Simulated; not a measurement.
Geometry relaxation, with input and output: WS₂ (part 1 of 2)

The run: geometry relaxation of WS₂ (slab, 3 atoms in the cell). Method and program: DFT PBE+D3(BJ), scalar-relativistic, plane waves, PAW, no spin polarisation.

The structure derives from an entry of the Crystallography Open Database. It belongs to a series of runs on one base structure; here: sheet relaxed with its cell in the plane. Figures and captions count atoms from 1; the log counts them from 0 in places.

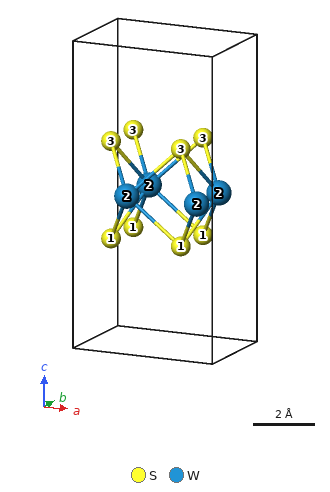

Figure 1. The structure as given in the input (ball-and-stick view of the 2 × 2 repeat of the cell, with the vacuum cut short, seen slightly off an axis; atoms are numbered from 1 in the order of the input). An atom can appear more than once, as a periodic image. Near neighbours in the periodic cell (some may lie outside the picture): S has 3 W at 2.45 Å; W has 6 S at 2.45 Å.

Input file:
```yaml
crystal:
  lattice:
    - [3.17999966, 0.0, 0.0]
    - [-1.58999983, 2.75396049, 0.0]
    - [0.0, 0.0, 21.250000075]
  atoms:
    - { symbol: S, position: [0.33333333, 0.66666667, 0.4235294103] }
    - { symbol: W, position: [0.66666667, 0.33333333, 0.5] }
    - { symbol: S, position: [0.33333333, 0.66666667, 0.5764705897] }
basis:
  ecutwfc: 420.0
  fft_grid_basis: typed
kpoints:
  mp_grid: { grid: [12, 12, 1] }
hamiltonian:
  xc: pbe
  dispersion: d3bj
  pseudopotentials: { kind: paw }
scf:
  occupations: { method: gaussian, width: 0.05 }
output:
  forces: true
  eigenvalues: true
  stress: true
efield:
  axis: 3
  dipole_correction: true
  ramp_width: 0.04
relax:
  adjacent_minimum: "off"
  f_tol: 0.02
  max_steps: 60
  cell: { fix: [c, alpha, beta], stress_tol: 0.05 }
```

Machine: 4 threads of Intel Xeon @ 2.50GHz (Skylake/Cascade Lake), 32 GiB of memory available, shared host.

Launch command:
```bash
dft run input.yaml --threads 4 --pin off --max-ram 8847MiB --backend cpu --events-out ev --progress --plain --runs-dir out
```

Log:
```
Engine: dft, x86_64-unknown-linux-gnu
Pseudopotentials: kind: paw
Pseudopotential: S, paw, valence charge 6, recommended cutoff 420 eV (normal), S.paw
Pseudopotential: W, paw, valence charge 14, recommended cutoff 420 eV (normal), W.paw
Functional definition: PBE
  parameter kappa = 0.804
  parameter beta = 0.06672455060314922
  exchange = pbe_x(kappa = kappa, mu = beta*pi^2/3)
  correlation = pbe_c(beta = beta)
Crystal: 3 atoms, lattice volume = 186.099 Å³
Basis set: ecut = 420 eV, 3671 PW (Γ), exchange–correlation on 48×48×288 points (8 copies of the dense FFT grid, shifted against one another)
Bands: 17, of which v1, the nominal top of the filled ones, is band 13 counted from 1 (12 counted from 0)
Symmetry: 6 space group operations
k-points: 19 of 144 (time reversal used)
Non-local potential: S, projectors of the file, l = 0: 2, l = 1: 2, l = 2: 2
Non-local potential: W, projectors of the file, l = 0: 3, l = 1: 2, l = 2: 2, l = 3: 1
PAW form: soft (Blöchl's): semilocal exchange-correlation on the pseudo side does not see the compensation charge
PAW one-centre angular grid: S, 110 points (default); XC on 64 Gauss nodes
PAW one-centre angular grid: W, 590 points (default); XC on 64 Gauss nodes
Initial density: superposition of atomic densities (neutral atoms: chi_scale 0, normalization atom), corrected by the library's trained network
Initial wavefunctions: pseudopotential atomic-orbital guess
Functional: x = pbe(κ = 0.804, μ = 0.2195149727645171), c = pbe(β = 0.06672455060314922)
SCF iter   1: F=—  HF=-12192.288455 eV  |F-HF|=—  |Δ(HF+E_count)|=         —  Δρ=2.93e-3  dr2=1.29e-2  ethr=1.77e-3  p=0.000 e·Å  D=3.49e-14 V/Å  ΔV_dip=-0.00 eV  dr2_dipole=1.21e-7  V_vac-E_F(+/−)=4.94/4.94 eV  ⟨swp⟩=9.4  Hψ=2256  notcnv=0
efield: sawtooth ramp at fractional position 0.9800 (placed from the atoms, in the widest stretch of the axis that holds none; the zero of the levels goes with the place), width 0.0400; the density the first Hamiltonian is built on has a dipole p = 0.000 e·Å; the dipole correction subtracts the counter field D = 3.49e-14 V/Å, which shifts the + side's vacuum level by -0.00 eV against the − side's; the planar-averaged density in the ramp window peaks in size at 1.8e-5 e/Å³
preconditioner: auto → none  [insulator: Δε(μ)=1.834 eV  Ē_g=8.461 eV  σ=0.050 eV  W_gap=1.00  n_scr=12 (ndim 8)  ℏωp=11.5 eV  f_vac=0.675  D(μ)=0.00/eV (n_scr^D=0)  ε∞_Penn≈2.9]
SCF iter   2: F=—  HF=-12192.298383 eV  |F-HF|=—  |Δ(HF+E_count)|=   9.93e-3  Δρ=2.64e-3  dr2=3.94e-2  ethr=4.96e-5  p=0.000 e·Å  D=2.42e-4 V/Å  ΔV_dip=-0.01 eV  dr2_dipole=3.74e-6  V_vac-E_F(+/−)=4.66/4.67 eV  ⟨swp⟩=3.2  Hψ=862  notcnv=0
SCF iter   3: F=—  HF=-12192.294165 eV  |F-HF|=—  |Δ(HF+E_count)|=   4.22e-3  Δρ=1.26e-3  dr2=3.31e-3  ethr=4.96e-5  p=-0.000 e·Å  D=-2.96e-4 V/Å  ΔV_dip=0.01 eV  dr2_dipole=5.34e-6  V_vac-E_F(+/−)=4.82/4.82 eV  ⟨swp⟩=2.0  Hψ=531  notcnv=0
SCF iter   4: F=—  HF=-12192.295765 eV  |F-HF|=—  |Δ(HF+E_count)|=   1.60e-3  Δρ=3.41e-4  dr2=7.33e-4  ethr=1.27e-5  p=0.002 e·Å  D=1.65e-3 V/Å  ΔV_dip=-0.04 eV  dr2_dipole=1.70e-4  V_vac-E_F(+/−)=4.73/4.76 eV  ⟨swp⟩=2.1  Hψ=410  notcnv=0
SCF iter   5: F=—  HF=-12192.295805 eV  |F-HF|=—  |Δ(HF+E_count)|=   3.96e-5  Δρ=1.99e-4  dr2=3.69e-4  ethr=2.82e-6  p=-0.001 e·Å  D=-1.20e-3 V/Å  ΔV_dip=0.03 eV  dr2_dipole=9.12e-5  V_vac-E_F(+/−)=4.74/4.72 eV  ⟨swp⟩=2.2  Hψ=426  notcnv=0
SCF iter   6: F=—  HF=-12192.295795 eV  |F-HF|=—  |Δ(HF+E_count)|=   9.45e-6  Δρ=1.01e-4  dr2=7.91e-5  ethr=1.42e-6  p=-0.001 e·Å  D=-5.39e-4 V/Å  ΔV_dip=0.01 eV  dr2_dipole=1.95e-5  V_vac-E_F(+/−)=4.74/4.73 eV  ⟨swp⟩=1.2  Hψ=326  notcnv=0
SCF iter   7: F=—  HF=-12192.295831 eV  |F-HF|=—  |Δ(HF+E_count)|=   3.61e-5  Δρ=2.66e-5  dr2=3.44e-6  ethr=3.04e-7  p=-0.000 e·Å  D=-9.40e-5 V/Å  ΔV_dip=0.00 eV  dr2_dipole=7.49e-7  V_vac-E_F(+/−)=4.73/4.73 eV  ⟨swp⟩=2.1  Hψ=419  notcnv=0
SCF iter   8: F=-12192.295832 eV  HF=-12192.295832 eV  |F-HF|=4.36e-8  |Δ(HF+E_count)|=   4.82e-7  Δρ=5.11e-6  dr2=8.99e-8  ethr=3.85e-10  p=-0.000 e·Å  D=-2.97e-5 V/Å  ΔV_dip=0.00 eV  dr2_dipole=2.52e-8  V_vac-E_F(+/−)=4.73/4.73 eV  ⟨swp⟩=7.2  Hψ=2139  notcnv=0
SCF 1 converged in 8 iterations: F = -12192.295832 eV  dr2 = 8.99e-8
  greatest PAW one-centre occupation: 1.000 electrons in one spin orbital (limit 2), on the W atom at site 1 (counted from 0), in its partial waves of l = 0
relax step   1: F+E_penalty+E_count = -12192.29583182 eV  Δ(F+E_penalty+E_count) = +0.000e0 eV  max|allowed force component| = 1.034e0 eV/Å  Δτ_max = 0.0000 Å  P = -1.980 GPa  Ω = 186.099 Å³  fix = [c, alpha, beta]  reactions: c -2.897 GPa  (8 SCF iters, dr2 threshold 1.00e-7 eV, accepted)
Crystal: 3 atoms, lattice volume = 185.572 Å³
Basis set: ecut = 420 eV, 3647 PW (Γ), exchange–correlation on 48×48×288 points (8 copies of the dense FFT grid, shifted against one another)
Initial density: handed on by an earlier stage of this run
Initial wavefunctions: those handed on with the density
iter 1 solved again at ethr=1.82e-4 eV; its pass at ethr=3.10e-3 eV (dr2=4.73e-2 eV) is discarded
SCF iter   1: F=—  HF=-12192.341280 eV  |F-HF|=—  |Δ(HF+E_count)|=         —  Δρ=4.43e-3  dr2=5.48e-2  ethr=1.82e-4  p=-0.000 e·Å  D=-2.97e-5 V/Å  ΔV_dip=0.00 eV  dr2_dipole=2.01e-8  V_vac-E_F(+/−)=4.92/4.92 eV  ⟨swp⟩=2.1  Hψ=2410  notcnv=0
efield: sawtooth ramp at fractional position 0.9800 (handed on by an earlier solve), width 0.0400; the density the first Hamiltonian is built on has a dipole p = -0.000 e·Å; the dipole correction subtracts the counter field D = -2.97e-5 V/Å, which shifts the + side's vacuum level by +0.00 eV against the − side's; the planar-averaged density in the ramp window peaks in size at 1.4e-6 e/Å³
eigensolver tolerance schedule calibrated: the retry pair's looser diagonalisation under-reported the residual by θ = 0.14 (0.11/decade); ethr = c·dr2/N_el runs at the constant in force after the calibration composes with the one it found (an armed cap, an earlier calibration), c = 7.9e-2
preconditioner: auto → none  [insulator: Δε(μ)=1.597 eV  Ē_g=8.844 eV  σ=0.050 eV  W_gap=1.00  n_scr=12 (ndim 8)  ℏωp=11.6 eV  f_vac=0.686  D(μ)=0.00/eV (n_scr^D=0)  ε∞_Penn≈2.7]
SCF iter   2: F=—  HF=-12192.349130 eV  |F-HF|=—  |Δ(HF+E_count)|=   7.85e-3  Δρ=4.13e-3  dr2=1.15e-1  ethr=1.67e-4  p=0.000 e·Å  D=6.93e-5 V/Å  ΔV_dip=-0.00 eV  dr2_dipole=2.45e-7  V_vac-E_F(+/−)=4.54/4.54 eV  ⟨swp⟩=3.8  Hψ=795  notcnv=0
SCF iter   3: F=—  HF=-12192.330163 eV  |F-HF|=—  |Δ(HF+E_count)|=   1.90e-2  Δρ=1.46e-3  dr2=2.59e-3  ethr=1.67e-4  p=-0.000 e·Å  D=-3.71e-5 V/Å  ΔV_dip=0.00 eV  dr2_dipole=6.41e-8  V_vac-E_F(+/−)=4.80/4.80 eV  ⟨swp⟩=3.1  Hψ=622  notcnv=0
SCF iter   4: F=—  HF=-12192.329633 eV  |F-HF|=—  |Δ(HF+E_count)|=   5.30e-4  Δρ=3.11e-4  dr2=1.00e-4  ethr=7.91e-6  p=0.000 e·Å  D=3.06e-4 V/Å  ΔV_dip=-0.01 eV  dr2_dipole=4.87e-6  V_vac-E_F(+/−)=4.84/4.85 eV  ⟨swp⟩=2.0  Hψ=560  notcnv=0
SCF iter   5: F=—  HF=-12192.329658 eV  |F-HF|=—  |Δ(HF+E_count)|=   2.47e-5  Δρ=2.01e-4  dr2=7.07e-4  ethr=3.06e-7  p=-0.002 e·Å  D=-1.83e-3 V/Å  ΔV_dip=0.04 eV  dr2_dipole=1.74e-4  V_vac-E_F(+/−)=4.87/4.83 eV  ⟨swp⟩=3.5  Hψ=694  notcnv=0
SCF iter   6: F=—  HF=-12192.329582 eV  |F-HF|=—  |Δ(HF+E_count)|=   7.60e-5  Δρ=8.56e-5  dr2=7.41e-5  ethr=3.06e-7  p=0.001 e·Å  D=5.81e-4 V/Å  ΔV_dip=-0.01 eV  dr2_dipole=1.74e-5  V_vac-E_F(+/−)=4.84/4.85 eV  ⟨swp⟩=2.9  Hψ=518  notcnv=0
SCF iter   7: F=—  HF=-12192.329573 eV  |F-HF|=—  |Δ(HF+E_count)|=   8.45e-6  Δρ=2.25e-5  dr2=2.12e-6  ethr=2.26e-7  p=0.000 e·Å  D=8.56e-5 V/Å  ΔV_dip=-0.00 eV  dr2_dipole=4.19e-7  V_vac-E_F(+/−)=4.85/4.85 eV  ⟨swp⟩=2.0  Hψ=367  notcnv=0
SCF iter   8: F=-12192.329573 eV  HF=-12192.329573 eV  |F-HF|=3.89e-9  |Δ(HF+E_count)|=   1.21e-7  Δρ=3.64e-6  dr2=1.30e-8  ethr=9.14e-10  p=0.000 e·Å  D=5.81e-6 V/Å  ΔV_dip=-0.00 eV  dr2_dipole=8.56e-10  V_vac-E_F(+/−)=4.85/4.85 eV  ⟨swp⟩=6.0  Hψ=1894  notcnv=0
SCF 2 converged in 8 iterations: F = -12192.329573 eV  dr2 = 1.30e-8
relax step   2: F+E_penalty+E_count = -12192.32957311 eV  Δ(F+E_penalty+E_count) = -3.374e-2 eV  max|allowed force component| = 7.624e-1 eV/Å  Δτ_max = 0.0913 Å  P = +0.883 GPa  Ω = 185.572 Å³  energy of the carried Pulay correction = +2.512e-5 eV  fix = [c, alpha, beta]  reactions: c +2.014 GPa  (8 SCF iters, dr2 threshold 3.00e-7 eV, accepted)
Crystal: 3 atoms, lattice volume = 183.321 Å³
Basis set: ecut = 420 eV, 3515 PW (Γ), exchange–correlation on 48×48×288 points (8 copies of the dense FFT grid, shifted against one another)
iter 1 solved again at ethr=2.99e-5 eV; its pass at ethr=3.10e-3 eV (dr2=7.78e-3 eV) is discarded
SCF iter   1: F=—  HF=-12192.361320 eV  |F-HF|=—  |Δ(HF+E_count)|=         —  Δρ=2.03e-3  dr2=7.06e-3  ethr=2.99e-5  p=0.000 e·Å  D=5.81e-6 V/Å  ΔV_dip=-0.00 eV  dr2_dipole=1.11e-9  V_vac-E_F(+/−)=4.75/4.75 eV  ⟨swp⟩=2.0  Hψ=2498  notcnv=0
efield: sawtooth ramp at fractional position 0.9800 (handed on by an earlier solve), width 0.0400; the density the first Hamiltonian is built on has a dipole p = 0.000 e·Å; the dipole correction subtracts the counter field D = 5.81e-6 V/Å, which shifts the + side's vacuum level by -0.00 eV against the − side's; the planar-averaged density in the ramp window peaks in size at 1.5e-6 e/Å³
preconditioner: auto → none  [insulator: Δε(μ)=1.962 eV  Ē_g=8.785 eV  σ=0.050 eV  W_gap=1.00  n_scr=12 (ndim 8)  ℏωp=11.6 eV  f_vac=0.678  D(μ)=0.00/eV (n_scr^D=0)  ε∞_Penn≈2.8]
SCF iter   2: F=—  HF=-12192.360599 eV  |F-HF|=—  |Δ(HF+E_count)|=   7.21e-4  Δρ=1.16e-3  dr2=6.58e-3  ethr=2.72e-5  p=-0.000 e·Å  D=-1.76e-5 V/Å  ΔV_dip=0.00 eV  dr2_dipole=1.59e-8  V_vac-E_F(+/−)=4.79/4.79 eV  ⟨swp⟩=2.1  Hψ=547  notcnv=0
SCF iter   3: F=—  HF=-12192.360173 eV  |F-HF|=—  |Δ(HF+E_count)|=   4.27e-4  Δρ=9.81e-4  dr2=4.31e-3  ethr=2.53e-5  p=0.000 e·Å  D=3.43e-5 V/Å  ΔV_dip=-0.00 eV  dr2_dipole=6.71e-8  V_vac-E_F(+/−)=4.67/4.67 eV  ⟨swp⟩=2.1  Hψ=525  notcnv=0
SCF iter   4: F=—  HF=-12192.359586 eV  |F-HF|=—  |Δ(HF+E_count)|=   5.86e-4  Δρ=4.09e-4  dr2=4.91e-4  ethr=1.66e-5  p=-0.000 e·Å  D=-4.87e-5 V/Å  ΔV_dip=0.00 eV  dr2_dipole=1.23e-7  V_vac-E_F(+/−)=4.70/4.70 eV  ⟨swp⟩=1.1  Hψ=332  notcnv=0
SCF iter   5: F=—  HF=-12192.359530 eV  |F-HF|=—  |Δ(HF+E_count)|=   5.65e-5  Δρ=1.01e-4  dr2=4.44e-5  ethr=1.89e-6  p=0.000 e·Å  D=3.64e-4 V/Å  ΔV_dip=-0.01 eV  dr2_dipole=7.68e-6  V_vac-E_F(+/−)=4.70/4.71 eV  ⟨swp⟩=2.5  Hψ=453  notcnv=0
SCF iter   6: F=—  HF=-12192.359497 eV  |F-HF|=—  |Δ(HF+E_count)|=   3.33e-5  Δρ=6.37e-5  dr2=4.80e-5  ethr=1.71e-7  p=-0.000 e·Å  D=-4.55e-4 V/Å  ΔV_dip=0.01 eV  dr2_dipole=1.18e-5  V_vac-E_F(+/−)=4.71/4.70 eV  ⟨swp⟩=2.3  Hψ=478  notcnv=0
SCF iter   7: F=—  HF=-12192.359491 eV  |F-HF|=—  |Δ(HF+E_count)|=   5.34e-6  Δρ=9.31e-6  dr2=7.43e-7  ethr=1.71e-7  p=-0.000 e·Å  D=-3.79e-5 V/Å  ΔV_dip=0.00 eV  dr2_dipole=1.28e-7  V_vac-E_F(+/−)=4.71/4.71 eV  ⟨swp⟩=2.0  Hψ=365  notcnv=0
SCF iter   8: F=-12192.359491 eV  HF=-12192.359491 eV  |F-HF|=1.33e-8  |Δ(HF+E_count)|=   1.44e-8  Δρ=3.23e-6  dr2=1.84e-8  ethr=1.15e-9  p=0.000 e·Å  D=4.19e-6 V/Å  ΔV_dip=-0.00 eV  dr2_dipole=2.02e-9  V_vac-E_F(+/−)=4.71/4.71 eV  ⟨swp⟩=8.4  Hψ=1814  notcnv=0
SCF 3 converged in 8 iterations: F = -12192.359491 eV  dr2 = 1.84e-8
relax step   3: F+E_penalty+E_count = -12192.35949129 eV  Δ(F+E_penalty+E_count) = -2.992e-2 eV  max|allowed force component| = 5.413e-2 eV/Å  Δτ_max = 0.0463 Å  P = -0.029 GPa  Ω = 183.321 Å³  energy of the carried Pulay correction = +1.333e-4 eV  fix = [c, alpha, beta]  reactions: c -0.154 GPa  (8 SCF iters, dr2 threshold 3.00e-7 eV, accepted)
Crystal: 3 atoms, lattice volume = 183.719 Å³
iter 1 solved again at ethr=1.72e-7 eV; its pass at ethr=3.10e-3 eV (dr2=4.47e-5 eV) is discarded
```

The run behind this (3 atoms in its input) needed 12 s (wall time) on 4 threads of Intel Xeon Platinum 8259CL (Skylake/Cascade Lake). The machine was shared, so the time is rough. The program was a development build.
